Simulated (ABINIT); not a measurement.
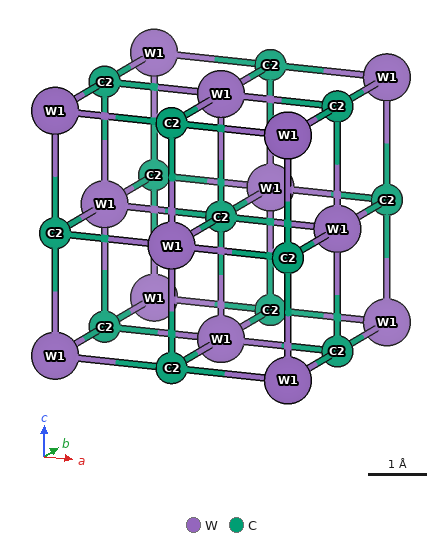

*The input geometry (ball-and-stick view of the cell 4 times as large as that of the calculation, set on its symmetry axes, seen slightly off an axis; atoms are numbered from 1 in the order of the input).*

# WC: geometry relaxation (part 1 of 2)

WC (Fm-3m, 2 atoms in the cell), computed with Kohn-Sham DFT of a periodic cell, PBE, PseudoDojo NC SR PBE v0.4.1 standard, no spin polarisation (ABINIT 10.8.3).

The structure derives from a Materials Project entry.

## The input
```
# Pseudopotentials
pp_dirpath "./"
pseudos "W.upf, C.upf"

# Structure
acell 5.8598960554 5.8598960554 5.8598960554
rprim
     0.0000000000     0.7071067812     0.7071067812
     0.7071067812     0.0000000000     0.7071067812
     0.7071067812     0.7071067812     0.0000000000
ntypat 2
znucl 74 6
natom 2
typat 1 2
chkprim 0
chksymtnons 0
tolsym 1.0e-6
xred
            0.0            0.0            0.0
            1/2            1/2            1/2

# Plane-wave basis
ecut 41.0
ecutsm 0.5

# k points
kptopt 1
ngkpt 8 8 8
nshiftk 1
shiftk 0.0 0.0 0.0

# Exchange and correlation
ixc 11

# Bands and occupations
nband 13
occopt 3
tsmear 0.05 eV

# SCF cycle
nstep 80
tolvrs 1.0e-12

# Output
iomode 3
prteig 0
prtebands 0
prtwf 0
prtden 0

# Relaxation
ionmov 2
optcell 2
ntime 50
tolmxf 2.0e-5
dilatmx 1.08
```

Command:
```bash
abinit run.abi > log 2>&1
```

## What the program printed
```
.Version 10.8.3 of ABINIT
 Symmetries : space group Fm -3 m (#225); Bravais cF (face-center cubic)
================================================================================
 Values of the parameters that define the memory need of the present run
     intxc =       0    ionmov =       2      iscf =       7    lmnmax =       8
     lnmax =       8     mgfft =      40  mpssoang =       4    mqgrid =    3001
     natom =       2  nloc_mem =       1    nspden =       1   nspinor =       1
    nsppol =       1      nsym =      48    n1xccc =    2501    ntypat =       2
    occopt =       3   xclevel =       2
       mpw =        2269          nfft =       64000          nkpt =          29
================================================================================
================================================================================

--------------------------------------------------------------------------------
------------- Echo of variables that govern the present computation ------------
--------------------------------------------------------------------------------
 -outvars: echo values of preprocessed input variables --------
            acell      5.8598960554E+00  5.8598960554E+00  5.8598960554E+00 Bohr
              amu      1.83850000E+02  1.20110000E+01
          chkprim           0
      chksymtnons           0
          dilatmx      1.08000000E+00
             ecut      4.10000000E+01 Hartree
           ecutsm      5.00000000E-01 Hartree
           ionmov           2
              ixc          11
         kptrlatt        8    0    0      0    8    0      0    0    8
          kptrlen      4.68791684E+01
            natom           2
            nband          13
            ngfft          40      40      40
             nkpt          29
            nstep          80
             nsym          48
            ntime          50
           ntypat           2
           occopt           3
          optcell           2
           prtden           0
        prtebands           0
           prteig           0
            prtwf           0
            rprim      0.0000000000E+00  7.0710678120E-01  7.0710678120E-01
                       7.0710678120E-01  0.0000000000E+00  7.0710678120E-01
                       7.0710678120E-01  7.0710678120E-01  0.0000000000E+00
          spgroup         225
           tolmxf      2.00000000E-05
           tolsym      1.00000000E-06
           tolvrs      1.00000000E-12
           tsmear      1.83746611E-03 Hartree
            typat      1  2
           xangst      0.0000000000E+00  0.0000000000E+00  0.0000000000E+00
                       2.1926839985E+00  2.1926839985E+00  2.1926839985E+00
            xcart      0.0000000000E+00  0.0000000000E+00  0.0000000000E+00
                       4.1435722379E+00  4.1435722379E+00  4.1435722379E+00
             xred      0.0000000000E+00  0.0000000000E+00  0.0000000000E+00
                       5.0000000000E-01  5.0000000000E-01  5.0000000000E-01
            znucl       74.00000    6.00000

================================================================================

 chkinp: Checking input parameters for consistency.

================================================================================
== DATASET  1 ==================================================================

--- !DatasetInfo
iteration_state: {dtset: 1, }
dimensions: {natom: 2, nkpt: 29, mband: 13, nsppol: 1, nspinor: 1, nspden: 1, mpw: 2269, }
cutoff_energies: {ecut:  41.0, pawecutdg:  -1.0, }
electrons: {nelect:   1.80000000E+01, charge:   0.00000000E+00, occopt:   3.00000000E+00, tsmear:   1.83746611E-03, }
meta: {optdriver: 0, ionmov: 2, optcell: 2, iscf: 7, paral_kgb: 0, }
...

 Exchange-correlation functional for the present dataset will be:
  GGA: Perdew-Burke-Ernzerhof functional - ixc=11
  J.P.Perdew, K.Burke, M.Ernzerhof, PRL 77, 3865 (1996)

 Real(R)+Recip(G) space primitive vectors, cartesian coordinates (Bohr,Bohr^-1):
 R(1)=  0.0000000  4.1435722  4.1435722  G(1)= -0.1206688  0.1206688  0.1206688
 R(2)=  4.1435722  0.0000000  4.1435722  G(2)=  0.1206688 -0.1206688  0.1206688
 R(3)=  4.1435722  4.1435722  0.0000000  G(3)=  0.1206688  0.1206688 -0.1206688
 Unit cell volume ucvol=  1.4228357E+02 bohr^3
 Angles (23,13,12)=  6.00000000E+01  6.00000000E+01  6.00000000E+01 degrees

 getcut: wavevector=  0.0000  0.0000  0.0000  ngfft=  40  40  40
         ecut(hartree)=     47.822   => boxcut(ratio)=   2.19275

--- Pseudopotential description ------------------------------------------------
- pspini: atom type   1  psp file is ./W.upf
  74.00000  14.00000  171031                  znucl, zion, pspdat
12 -101130 3 -1 1396                          pspcod,pspxc,lmax,lloc,mmax
     nproj     2     2     2     2

- pspini: atom type   2  psp file is ./C.upf
   6.00000   4.00000  171031                  znucl, zion, pspdat
12 -101130 1 -1 1248                          pspcod,pspxc,lmax,lloc,mmax
     nproj     2     2     0     0

   2.88375514E+02                                ecore*ucvol(ha*bohr**3)
--------------------------------------------------------------------------------

================================================================================

=== [ionmov= 2] Broyden-Fletcher-Goldfarb-Shanno method (forces)
================================================================================

--- Iteration: ( 1/50) Internal Cycle: (1/1)
--------------------------------------------------------------------------------

---SELF-CONSISTENT-FIELD CONVERGENCE--------------------------------------------

--- !BeginCycle
iteration_state: {dtset: 1, itime: 1, icycle: 1, }
solver: {iscf: 7, nstep: 80, nline: 4, wfoptalg: 0, }
tolerances: {tolvrs: 1.00E-12, }
...

     iter   Etot(hartree)      deltaE(h)  residm     vres2
 ETOT  1  -81.658123973086    -8.166E+01 3.636E-01 1.281E+03
 ETOT  2  -81.535787966760     1.223E-01 2.931E-02 2.433E+03
 ETOT  3  -81.853762918800    -3.180E-01 1.182E-02 2.087E+00
 ETOT  4  -81.854004941156    -2.420E-04 2.150E-03 6.038E-01
 ETOT  5  -81.854025592629    -2.065E-05 2.761E-04 3.058E-01
 ETOT  6  -81.854066511748    -4.092E-05 4.844E-04 2.001E-02
 ETOT  7  -81.854069351392    -2.840E-06 1.173E-04 1.151E-04
 ETOT  8  -81.854069367463    -1.607E-08 3.343E-04 5.666E-07
 ETOT  9  -81.854069367532    -6.959E-11 7.745E-05 3.675E-09
 ETOT 10  -81.854069367534    -1.492E-12 2.363E-04 9.438E-10
 ETOT 11  -81.854069367534    -1.137E-13 5.234E-05 1.831E-11
 ETOT 12  -81.854069367532     1.236E-12 1.676E-04 7.675E-16

 At SCF step   12       vres2   =  7.67E-16 < tolvrs=  1.00E-12 =>converged.

 Cartesian components of stress tensor (hartree/bohr^3)
  sigma(1 1)=  2.50543440E-05  sigma(3 2)=  0.00000000E+00
  sigma(2 2)=  2.50543440E-05  sigma(3 1)=  0.00000000E+00
  sigma(3 3)=  2.50543440E-05  sigma(2 1)=  0.00000000E+00

--- !ResultsGS
iteration_state: {dtset: 1, itime: 1, icycle: 1, }
comment   : Summary of ground state results
lattice_vectors:
- [  0.0000000,   4.1435722,   4.1435722, ]
- [  4.1435722,   0.0000000,   4.1435722, ]
- [  4.1435722,   4.1435722,   0.0000000, ]
lattice_lengths: [   5.85990,    5.85990,    5.85990, ]
lattice_angles: [ 60.000,  60.000,  60.000, ] # degrees, (23, 13, 12)
lattice_volume:   1.4228357E+02
convergence: {deltae:  1.236E-12, res2:  7.675E-16, residm:  1.676E-04, diffor: null, }
etotal    :  -8.18540694E+01
entropy   :   0.00000000E+00
fermie    :   6.90511183E-01
cartesian_stress_tensor: # hartree/bohr^3
- [  2.50543440E-05,   0.00000000E+00,   0.00000000E+00, ]
- [  0.00000000E+00,   2.50543440E-05,   0.00000000E+00, ]
- [  0.00000000E+00,   0.00000000E+00,   2.50543440E-05, ]
pressure_GPa:  -7.3712E-01
xred      :
- [  0.0000E+00,   0.0000E+00,   0.0000E+00,  W]
- [  5.0000E-01,   5.0000E-01,   5.0000E-01,  C]
cartesian_forces: # hartree/bohr
- [ -0.00000000E+00,  -0.00000000E+00,  -0.00000000E+00, ]
- [ -0.00000000E+00,  -0.00000000E+00,  -0.00000000E+00, ]
force_length_stats: {min:   0.00000000E+00, max:   0.00000000E+00, mean:   0.00000000E+00, }
...

 Integrated electronic density in atomic spheres:
 ------------------------------------------------
 Atom  Sphere_radius  Integrated_density
    1        2.00000         10.14454185
    2        2.00000          4.10409435

---OUTPUT-----------------------------------------------------------------------

 Cartesian coordinates (xcart) [bohr]
  0.00000000000000E+00  0.00000000000000E+00  0.00000000000000E+00
  4.14357223790047E+00  4.14357223790047E+00  4.14357223790047E+00
 Reduced coordinates (xred)
  0.00000000000000E+00  0.00000000000000E+00  0.00000000000000E+00
  5.00000000000000E-01  5.00000000000000E-01  5.00000000000000E-01
 Cartesian forces (fcart) [Ha/bohr]; max,rms= 0.00000E+00 0.00000E+00 (free atoms)
 -0.00000000000000E+00 -0.00000000000000E+00 -0.00000000000000E+00
 -0.00000000000000E+00 -0.00000000000000E+00 -0.00000000000000E+00
 Gradient of E wrt nuclear positions in reduced coordinates (gred)
  0.00000000000000E+00  0.00000000000000E+00  0.00000000000000E+00
  0.00000000000000E+00  0.00000000000000E+00  0.00000000000000E+00
 Scale of Primitive Cell (acell) [bohr]
  5.85989605540000E+00  5.85989605540000E+00  5.85989605540000E+00
 Real space primitive translations (rprimd) [bohr]
  0.00000000000000E+00  4.14357223790047E+00  4.14357223790047E+00
  4.14357223790047E+00  0.00000000000000E+00  4.14357223790047E+00
  4.14357223790047E+00  4.14357223790047E+00  0.00000000000000E+00
 Unitary Cell Volume (ucvol) [Bohr^3]=  1.42283565443832E+02
 Angles (23,13,12)= [degrees]
  6.00000000000000E+01  6.00000000000000E+01  6.00000000000000E+01
 Lengths [Bohr]
  5.85989605551148E+00  5.85989605551148E+00  5.85989605551148E+00
 Stress tensor in cartesian coordinates (strten) [Ha/bohr^3]
  2.50543439915280E-05  0.00000000000000E+00  0.00000000000000E+00
  0.00000000000000E+00  2.50543439915263E-05  0.00000000000000E+00
  0.00000000000000E+00  0.00000000000000E+00  2.50543439915298E-05
 Total energy (etotal) [Ha]= -8.18540693675325E+01

--- Iteration: ( 2/50) Internal Cycle: (1/1)
--------------------------------------------------------------------------------

---SELF-CONSISTENT-FIELD CONVERGENCE--------------------------------------------

--- !BeginCycle
iteration_state: {dtset: 1, itime: 2, icycle: 1, }
solver: {iscf: 7, nstep: 80, nline: 4, wfoptalg: 0, }
tolerances: {tolvrs: 1.00E-12, }
...

     iter   Etot(hartree)      deltaE(h)  residm     vres2
 ETOT  1  -81.854039067954    -8.185E+01 1.259E-04 3.013E-01
 ETOT  2  -81.854015296507     2.377E-05 9.806E-05 4.449E-01
 ETOT  3  -81.854071976960    -5.668E-05 1.633E-05 6.876E-03
 ETOT  4  -81.854072946025    -9.691E-07 6.535E-05 2.599E-05
 ETOT  5  -81.854072949006    -2.981E-09 1.132E-05 6.822E-08
 ETOT  6  -81.854072949012    -5.329E-12 4.651E-05 7.204E-10
 ETOT  7  -81.854072949012    -2.274E-13 8.043E-06 1.378E-12
 ETOT  8  -81.854072949009     2.913E-12 3.305E-05 3.231E-15

 At SCF step    8       vres2   =  3.23E-15 < tolvrs=  1.00E-12 =>converged.

 Cartesian components of stress tensor (hartree/bohr^3)
  sigma(1 1)= -2.73843639E-06  sigma(3 2)=  0.00000000E+00
  sigma(2 2)= -2.73843639E-06  sigma(3 1)=  0.00000000E+00
  sigma(3 3)= -2.73843639E-06  sigma(2 1)=  0.00000000E+00
```
